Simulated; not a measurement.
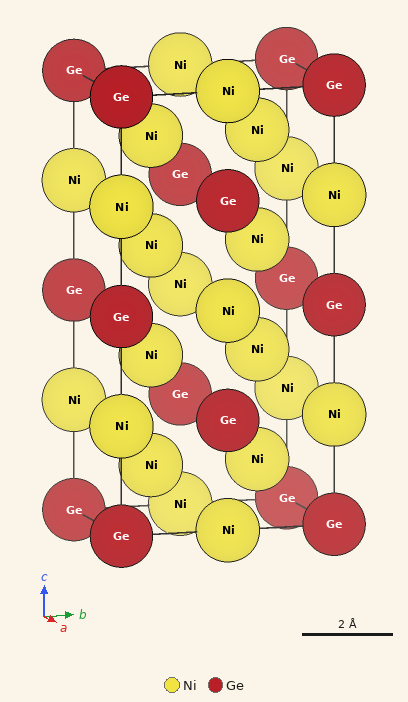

*The structure (spheres-only view of the cell of the calculation, seen slightly off an axis). An atom can appear more than once, as a periodic image.*

# Run report: Ni3Ge, single-point calculation (part 1 of 2)

- system: Ni3Ge (16 atoms in the cell)
- method: DFT r2SCAN, scalar-relativistic, plane waves, PAW, no spin polarisation

The structure derives from a Materials Project entry. It belongs to a series of runs on one base structure; here: the relaxed cell repeated 4 times.

The program's output:
```
Engine: dft, aarch64-unknown-linux-gnu
Pseudopotentials: kind: paw
Pseudopotential: Ni, paw, valence charge 18, recommended cutoff 500 eV (meta_gga), Ni.paw
Pseudopotential: Ge, paw, valence charge 14, recommended cutoff 500 eV (meta_gga), Ge.paw
Functional definition: r2SCAN
  parameter k0 = 0.174
  parameter k1 = 0.065
  parameter a1 = 4.9479
  exchange = r2scan_x(k0 = k0, k1 = k1, a1 = a1)
  correlation = r2scan_c
Crystal: 16 atoms, lattice volume = 176.340 Å³
Basis set: ecut = 500 eV, 4455 PW (Γ), exchange–correlation on 108×160×300 points (64 copies of the dense FFT grid, shifted against one another)
Bands: 164, of which v1, the nominal top of the filled ones, is band 136 counted from 1 (135 counted from 0)
Symmetry: 32 space group operations
Space group: Pm-3m (ITA 221), of the structure as read, at distance tolerance 5.6e-5 Å
k-points: 105 of 585
Non-local potential: Ni, projectors of the file, l = 0: 3, l = 1: 2, l = 2: 3, l = 3: 1
Non-local potential: Ge, projectors of the file, l = 0: 2, l = 1: 2, l = 2: 3, l = 3: 1
PAW form: soft (Blöchl's): semilocal exchange-correlation on the pseudo side does not see the compensation charge
PAW frozen core: Ni, regenerated for the run's functional (the file was generated under x = pbe(κ = 0.804, μ = 0.2195149727645171), c = pbe(β = 0.06672455060314922))
PAW frozen core: Ge, regenerated for the run's functional (the file was generated under x = pbe(κ = 0.804, μ = 0.2195149727645171), c = pbe(β = 0.06672455060314922))
PAW one-centre angular grid: Ni, 590 points (default); XC on 160 Gauss nodes
PAW one-centre angular grid: Ge, 590 points (default); XC on 160 Gauss nodes
Initial density: superposition of atomic densities (neutral atoms: chi_scale 0, normalization atom), corrected by the library's trained network
Initial wavefunctions: pseudopotential atomic-orbital guess
Functional: x = r2scan, c = r2scan; τ floored in thin density (d = 2e-4 eV/Å³)
SCF iter   1: F=—  HF=-87358.377138 eV  |F-HF|=—  |Δ(HF+E_count)|=         —  Δρ=2.55e-2  dr2=8.19e-1  dr2_τ=5.05e-1  ethr=1.77e-3  ⟨swp⟩=4.9  Hψ=55747  notcnv=0  defer=649
preconditioner: auto → Kerker (q_TF=auto, 2.933 Å⁻¹)  [metal: Δε(μ)=0.001 eV  Ē_g=13.787 eV  σ=0.150 eV  W_gap=0.00  n_scr=78 (ndim 8)  ℏωp=37.1 eV  f_vac=0.000  D(μ)=7.41/eV (n_scr^D=62)]
SCF iter   2: F=—  HF=-87359.088938 eV  |F-HF|=—  |Δ(HF+E_count)|=   7.12e-1  Δρ=5.11e-3  dr2=1.56e-2  dr2_τ=6.77e-3  ethr=3.01e-4  ⟨swp⟩=2.0  Hψ=35130  notcnv=0  defer=1933
SCF iter   3: F=—  HF=-87359.077298 eV  |F-HF|=—  |Δ(HF+E_count)|=   1.16e-2  Δρ=8.58e-3  dr2=1.04e-1  dr2_τ=2.18e-4  ethr=5.73e-6  ⟨swp⟩=2.4  Hψ=30778  notcnv=0  defer=1933
SCF iter   4: F=—  HF=-87359.059136 eV  |F-HF|=—  |Δ(HF+E_count)|=   1.82e-2  Δρ=4.00e-3  dr2=1.21e-2  dr2_τ=5.95e-5  ethr=5.73e-6  ⟨swp⟩=2.0  Hψ=29658  notcnv=0  defer=1933
SCF iter   5: F=—  HF=-87359.061693 eV  |F-HF|=—  |Δ(HF+E_count)|=   2.56e-3  Δρ=1.55e-3  dr2=2.06e-3  dr2_τ=1.72e-5  ethr=4.46e-6  ⟨swp⟩=2.0  Hψ=21184  notcnv=0  defer=1933
SCF iter   6: F=—  HF=-87359.064389 eV  |F-HF|=—  |Δ(HF+E_count)|=   2.70e-3  Δρ=4.71e-3  dr2=2.96e-2  dr2_τ=1.09e-4  ethr=7.58e-7  ⟨swp⟩=2.0  Hψ=29665  notcnv=0  defer=1933  recentre
SCF iter   7: F=—  HF=-87359.062483 eV  |F-HF|=—  |Δ(HF+E_count)|=   1.91e-3  Δρ=3.13e-4  dr2=1.70e-4  dr2_τ=1.22e-6  ethr=7.58e-7  ⟨swp⟩=2.1  Hψ=28471  notcnv=0  defer=1930
SCF iter   8: F=—  HF=-87359.062509 eV  |F-HF|=—  |Δ(HF+E_count)|=   2.62e-5  Δρ=1.85e-4  dr2=4.03e-5  dr2_τ=2.81e-7  ethr=6.24e-8  ⟨swp⟩=2.0  Hψ=31741  notcnv=0  defer=1929
SCF iter   9: F=—  HF=-87359.062205 eV  |F-HF|=—  |Δ(HF+E_count)|=   3.04e-4  Δρ=6.79e-5  dr2=6.53e-6  dr2_τ=3.88e-8  ethr=1.48e-8  ⟨swp⟩=2.0  Hψ=25902  notcnv=0  defer=1929
SCF iter  10: F=-87359.062205 eV  HF=-87359.062205 eV  |F-HF|=1.84e-8  |Δ(HF+E_count)|=   3.87e-7  Δρ=7.23e-6  dr2=8.06e-8  dr2_τ=1.74e-9  ethr=3.68e-11  ⟨swp⟩=9.9  Hψ=105857  notcnv=0
SCF 1 converged in 10 iterations: F = -87359.062205 eV  dr2 = 8.06e-8
  greatest PAW one-centre occupation: 1.001 electrons in one spin orbital (limit 2), on the Ni atom at site 11 (counted from 0), in its partial waves of l = 1
```

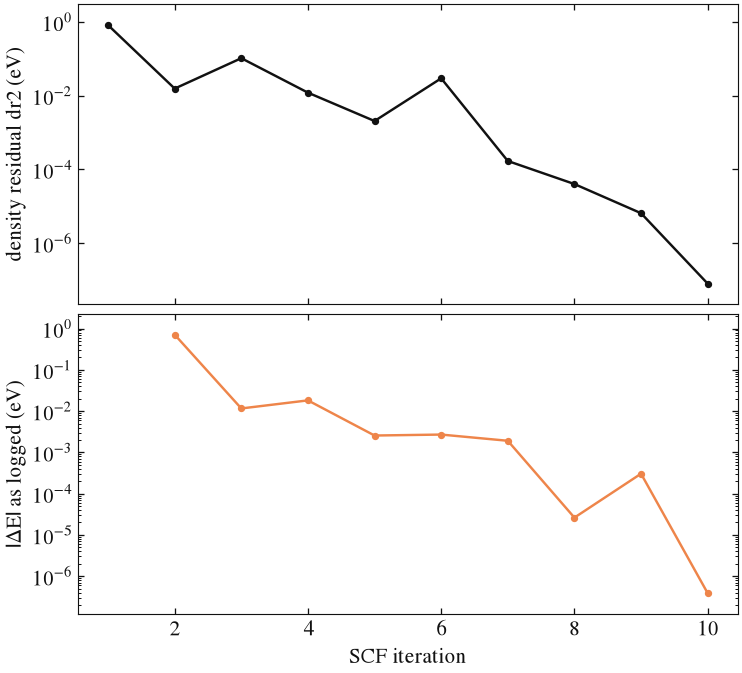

*Convergence of the self-consistent field: density residual dr2 and size of the energy change against the SCF iteration.*

The residual falls unevenly and jumps up by a factor of two or more 2 times on the way down.

```
SCF converged after 10 iterations
Free energy (F): -87359.062205 eV
Harris-Foulkes:  -87359.062205 eV  (|F-HF|=1.84e-8)
Internal energy: -87358.972678 eV  (E = F + TS)
E sigma→0 (E₀):  -87359.017442 eV
Entropy (-TS):   -0.089527 eV (-5.595 meV/atom)
Fermi energy:    18.497458 eV
--- Per-component energies (eV) ---
  E_band       = -3682.713994
  E_kinetic    = 3866.417224
  E_local      = -48828.648390  (includes V_loc(G=0)·N_el)
  E_nonlocal   = 9403.565488
  E_hartree    = 20773.635945
  E_xc         = -1230.466739
  E_vxc        = -1689.309761  (∫ρ·V_xc dr)
  E_paw        = -27906.436054  (= ΣΔE_a)
  E_vpaw       = -8102.495054  (= ΣTr[D̂ρ^β])
  E_aug_tail   = 0.002797  (compensation charges beyond the density's cutoff)
  E_vtau       = 120.468666  (kinetic-family band-sum trace: ∫τ·v_τ [+ j·A + Jᵃ·Aᵃ] dr)
  E_ewald      = -43429.099063
  E_core_change = -7.943886  (= ΣΔE_core)
  E_smearing   = -0.089527  (= −TS)
  E_closure    = -0.000000  (closes the sum)
  Σ components = -87359.062205   (vs F -87359.062205, Δ=0.00e0)
--- Forces (eV/Å), atoms counted from 1 ---
  atom   1  Ni     0.00000000     0.00000000     0.00000000
  atom   2  Ni     0.00000000    -0.00000000     0.00000000
  atom   3  Ni     0.00000000     0.00000000    -0.00000000
  atom   4  Ni    -0.00000000     0.00000000     0.00000000
  atom   5  Ni     0.00000000     0.00000000     0.00000000
  atom   6  Ni    -0.00000000    -0.00000000     0.00000000
  atom   7  Ni    -0.00000000    -0.00000000    -0.00000000
  atom   8  Ni    -0.00000000     0.00000000     0.00000000
  atom   9  Ni    -0.00000000     0.00000000    -0.00000000
  atom  10  Ni     0.00000000     0.00000000     0.00000000
  atom  11  Ni    -0.00000000     0.00000000    -0.00000000
  atom  12  Ni     0.00000000     0.00000000     0.00000000
  atom  13  Ge     0.00000000     0.00000000     0.00000000
  atom  14  Ge    -0.00000000     0.00000000     0.00000000
  atom  15  Ge     0.00000000     0.00000000     0.00000000
  atom  16  Ge    -0.00000000     0.00000000     0.00000000
  max |Σ_I F_I| component: 5.78e-26 eV/Å
--- Stress (GPa, compression-positive) ---
        0.020646      -0.001715      -0.000000
       -0.001715       0.020646       0.000000
       -0.000000       0.000000       0.018120
  P = ⅓ Tr σ = 0.0198 GPa (0.198 kbar)
--- Band table (eV; the first three rows and the last of 105) ---
  k-point 0: bands = ["-88.2743", "-88.2662", "-88.2662", "-88.2519", "-88.2519", "-88.2518", "-88.2464", "-88.2464", "-88.2432", "-88.2432", "-88.2408", "-88.2408", "-47.2947", "-47.2733", "-47.2733", "-47.2722", "-47.2722", "-47.2721", "-47.2525", "-47.2525", "-47.2421", "-47.2421", "-47.2339", "-47.2339", "-47.2304", "-47.2303", "-47.2287", "-47.2287", "-47.2229", "-47.2229", "-47.2172", "-47.2171", "-47.2170", "-47.1967", "-47.1967", "-47.1656", "-47.1632", "-47.1148", "-47.1148", "-47.0979",
      "-47.0798", "-47.0798", "-47.0661", "-47.0660", "-47.0658", "-47.0548", "-47.0548", "-47.0361", "-6.9122", "-6.9122", "-6.9112", "-6.9037", "-6.9037", "-6.8998", "-6.8998", "-6.8974", "-6.8974", "-6.8974", "-6.8972", "-6.8972", "-6.8971", "-6.8971", "-6.8968", "-6.8968", "-6.8949", "-6.8899", "-6.8899", "-6.8679", "5.3707", "6.7605", "6.7605", "8.7590", "11.9841", "11.9841", "12.7872", "12.7872", "13.1298", "13.1298", "13.3804", "14.3294",
      "14.4916", "14.4916", "14.5345", "14.5346", "14.5947", "14.5947", "14.7260", "14.9808", "14.9808", "14.9808", "15.1905", "15.1905", "15.5460", "15.5460", "15.6068", "15.7133", "15.7133", "15.7523", "15.7523", "16.2043", "16.2043", "16.4172", "16.4173", "16.4376", "16.4376", "16.8814", "16.9553", "16.9553", "16.9753", "16.9754", "16.9754", "17.1500", "17.1500", "17.1571", "17.2749", "17.2749", "17.2928", "17.2928", "17.3313", "17.3840",
      "17.3840", "17.3840", "17.5039", "17.5380", "17.5380", "17.5418", "17.5778", "17.5778", "17.7722", "17.7723", "17.8644", "17.8644", "18.1241", "18.1695", "18.1695", "18.5226", "18.5226", "18.5226", "19.0630", "19.0630", "19.1017", "19.1018", "21.1255", "21.1255", "22.7326", "23.2311", "23.2311", "24.3713", "24.5658", "24.5658", "25.3379", "25.6087", "25.6087", "27.4251", "27.4251", "27.9309", "27.9309", "28.3618", "28.3618", "28.8561",
      "28.8561", "29.1379", "29.1379", "29.5341"]
```

The r2SCAN single point behind this (16 atoms in its input) took 3.4 min on 2 threads of Arm Neoverse V2, with a peak memory of 2.7 GiB. Launch command: `dft run input.yaml --threads 2 --pin off --max-ram 5120MiB --backend cpu --events-out ev --progress --plain --runs-dir out`. The host was shared with other jobs. The program was a development build.
